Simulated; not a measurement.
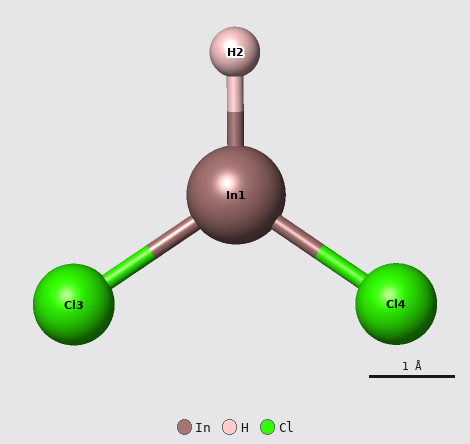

*The input geometry (ball-and-stick view, seen on its broad side; atoms are numbered from 1 in the order of the input). Sticks mark near contacts.*

## Geometry relaxation of InHCl2

- system: InHCl2
- method: RKS PBE0-D4/def2-TZVP

Figures and captions count atoms from 1; the log counts them from 0 in places.

The input:
```yaml
crystal:
  periodic: [false, false, false]
  atoms:
    - {symbol: In, position_ang: [-0.475843, 0.097857, -0.837720]}
    - {symbol: H, position_ang: [0.706213, 1.193090, -1.376279]}
    - {symbol: Cl, position_ang: [-0.486612, -2.157933, -1.401185]}
    - {symbol: Cl, position_ang: [-2.506364, 0.753309, 0.086167]}
basis:
  gaussian: {orbitals: def2-TZVP}
hamiltonian: {xc: pbe0, dispersion: d4}
relax: {f_tol: 0.005, max_steps: 200}
```

Launched with:
```bash
dft run in.yaml --threads 8 --pin off --events-out ev --progress --plain --max-ram 19148MiB
```

What the program printed:
```
Functional definition: PBE0
  name "PBE0"
  cite "Adamo & Barone, J. Chem. Phys. 110, 6158 (1999) doi:10.1063/1.478522"
  cite "Perdew, Burke & Ernzerhof, Phys. Rev. Lett. 77, 3865 (1996) doi:10.1103/PhysRevLett.77.3865"
  parent pbe
  parameter a = 0.25
  parameter kappa = 0.804
  parameter beta = 0.06672455060314922
  exchange = (1 - a)*pbe_x(kappa = kappa, mu = beta*pi^2/3) + a*exact_x
  correlation = pbe_c(beta = beta)
1061 factors; their error is unknown
mean field evaluation 1: about -30229.0771 eV, gradient 2.4e1 eV
mean field evaluation 2: about -30228.2644 eV, gradient 3.2e1 eV
mean field evaluation 4: about -30230.5023 eV, gradient 7.6e-1 eV
mean field evaluation 8: about -30230.6197 eV, gradient 2.1e-1 eV
mean field evaluation 16: about -30230.6198 eV, gradient 2.4e-5 eV
mean field -30230.61978264 eV, -1110.9547859621 hartree, gradient 2.4e-5 eV, S^2 0.000000; 0 other end points of the search recorded, 0 dependent functions left out
the calculation of the forces begins
reference -30230.61981807 eV, -1110.9547872641 hartree; 28, 28 occupied and 102, 102 virtual orbitals, 1061 factors
relax step   1: F+E_penalty+E_count = -30230.70215304 eV  Δ(F+E_penalty+E_count) = +0.000e0 eV  max|allowed force component| = 3.342e-1 eV/Å  Δτ_max = 0.0000 Å  (27 SCF iters, accepted)
these checks for a lower state are left out or cut short: starts, cluster_reference, orbital_swaps, neighbouring_geometries, increment
1061 factors; their error is unknown
mean field -30230.65055627 eV, -1110.9559168720 hartree, gradient 1.2e-5 eV, S^2 0.000000; 0 other end points of the search recorded, 0 dependent functions left out
the calculation of the forces begins
reference -30230.65059160 eV, -1110.9559181703 hartree; 28, 28 occupied and 102, 102 virtual orbitals, 1061 factors
relax step   2: F+E_penalty+E_count = -30230.73305423 eV  Δ(F+E_penalty+E_count) = -3.090e-2 eV  max|allowed force component| = 4.553e-2 eV/Å  Δτ_max = 0.1011 Å  (28 SCF iters, accepted)
these checks for a lower state are left out or cut short: starts, cluster_reference, orbital_swaps, neighbouring_geometries, increment
1061 factors; their error is unknown
mean field evaluation 32: about -30230.6509 eV, gradient 2.1e-5 eV
mean field -30230.65088121 eV, -1110.9559288134 hartree, gradient 2.1e-5 eV, S^2 0.000000; 0 other end points of the search recorded, 0 dependent functions left out
the calculation of the forces begins
reference -30230.65091654 eV, -1110.9559301118 hartree; 28, 28 occupied and 102, 102 virtual orbitals, 1061 factors
relax step   3: F+E_penalty+E_count = -30230.73346657 eV  Δ(F+E_penalty+E_count) = -4.123e-4 eV  max|allowed force component| = 1.571e-2 eV/Å  Δτ_max = 0.0090 Å  (30 SCF iters, accepted)
these checks for a lower state are left out or cut short: starts, cluster_reference, orbital_swaps, neighbouring_geometries, increment
1061 factors; their error is unknown
mean field -30230.65090422 eV, -1110.9559296590 hartree, gradient 2.1e-5 eV, S^2 0.000000; 0 other end points of the search recorded, 0 dependent functions left out
the calculation of the forces begins
reference -30230.65093955 eV, -1110.9559309574 hartree; 28, 28 occupied and 102, 102 virtual orbitals, 1061 factors
relax step   4: F+E_penalty+E_count = -30230.73348385 eV  Δ(F+E_penalty+E_count) = -1.727e-5 eV  max|allowed force component| = 3.574e-4 eV/Å  Δτ_max = 0.0015 Å  (31 SCF iters, accepted)
1061 factors; their error is unknown
mean field evaluation 64: about -30230.6509 eV, gradient 1.5e-5 eV
```

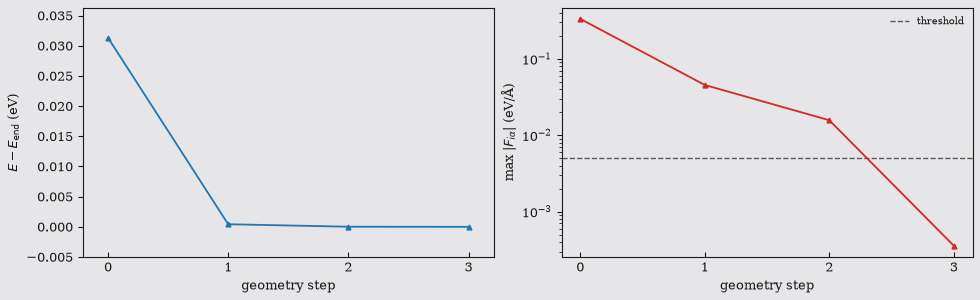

*Progress of the relaxation, step by step (the first geometry is step 0 here and step 1 in the log).*

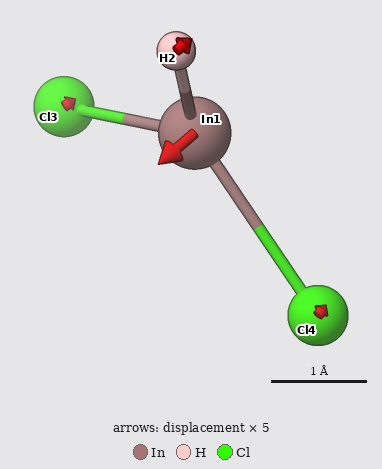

*The starting structure with the displacements as red arrows, magnified 5 times (ball-and-stick view, seen at a tilt). The two geometries are laid on each other by the best rigid fit.*

Over 3 geometry steps the energy falls by 0.031 eV. The largest force component goes from 0.33 to 0.00036 eV/Å. The atom that moves furthest after the best rigid fit is In1 (0.11 Å). By element the largest moves are In 0.11 Å, H 0.05 Å, Cl 0.03 Å. Distances before and after: In1–Cl3 2.325 → 2.312 Å, In1–H2 1.699 → 1.694 Å. (Atoms are counted from 1 in the order of the input.)

```
mean field -30230.65090422 eV, -1110.9559296590 hartree, gradient 2.1e-5 eV, S^2 0.000000; 1 other end points of the search recorded, 0 dependent functions left out
the calculation of the forces begins
reference -30230.65093955 eV, -1110.9559309574 hartree; 28, 28 occupied and 102, 102 virtual orbitals, 1061 factors
Total energy: -30230.73351918 eV, -1110.9589657026 hartree
Atom 0 at    -0.525260     0.113175    -0.934809 Å, force    -0.000357    -0.000223    -0.000049 eV/Å
Atom 1 at     0.725302     1.184014    -1.332593 Å, force     0.000292     0.000214    -0.000022 eV/Å
Atom 2 at    -0.474397    -2.156804    -1.372313 Å, force     0.000059    -0.000034     0.000016 eV/Å
Atom 3 at    -2.488251     0.745938     0.110697 Å, force     0.000006     0.000043     0.000055 eV/Å
Dipole moment:     0.393387     0.336815    -0.125059 e Å
```

Trajectory as extended XYZ (Å, eV, eV/Å), 4 frames, from step=1 to step=4:
```
4
Properties=species:S:1:pos:R:3:forces:R:3 step=1 energy=-30230.70215
In   -0.4758    0.0979   -0.8377   -0.2805  -0.0239  -0.3342
H     0.7062    1.1931   -1.3763    0.0378  -0.0584   0.1655
Cl   -0.4866   -2.1579   -1.4012    0.0494   0.1449   0.1374
Cl   -2.5064    0.7533    0.0862    0.1934  -0.0626   0.0314
4
Properties=species:S:1:pos:R:3:forces:R:3 step=2 energy=-30230.73305
In   -0.5219    0.1113   -0.9267    0.0107   0.0264  -0.0372
H     0.7269    1.1875   -1.3372   -0.0443  -0.0455   0.0289
Cl   -0.4762   -2.1587   -1.3746    0.0044   0.0274   0.0133
Cl   -2.4915    0.7462    0.1095    0.0292  -0.0083  -0.0050
4
Properties=species:S:1:pos:R:3:forces:R:3 step=3 energy=-30230.73347
In   -0.5252    0.1132   -0.9348   -0.0132  -0.0111   0.0040
H     0.7242    1.1831   -1.3323    0.0157   0.0134  -0.0049
Cl   -0.4737   -2.1566   -1.3726   -0.0008  -0.0018   0.0001
Cl   -2.4879    0.7466    0.1106   -0.0017  -0.0005   0.0008
4
Properties=species:S:1:pos:R:3:forces:R:3 step=4 energy=-30230.73348
In   -0.5253    0.1132   -0.9348   -0.0004  -0.0002   0.0000
H     0.7253    1.1840   -1.3326    0.0003   0.0002   0.0000
Cl   -0.4744   -2.1568   -1.3723    0.0001   0.0000   0.0000
Cl   -2.4883    0.7459    0.1107    0.0000   0.0000   0.0001
```

Key numbers:

- outcome: converged
- total energy: −30230.7335 eV
- mean-field energy: −30230.6509 eV
- dispersion energy: −0.0826 eV
- SCF solution under orbital rotations: stable
- largest force (length of the vector) at the end: under 0.001 eV/Å
- dipole moment: 2.56 D
- hardware: 8 threads of Arm Neoverse V1, 23 GiB of memory available, shared host
- wall time: 4.2 s (CPU time 28 s)
- peak memory: 0.47 GiB
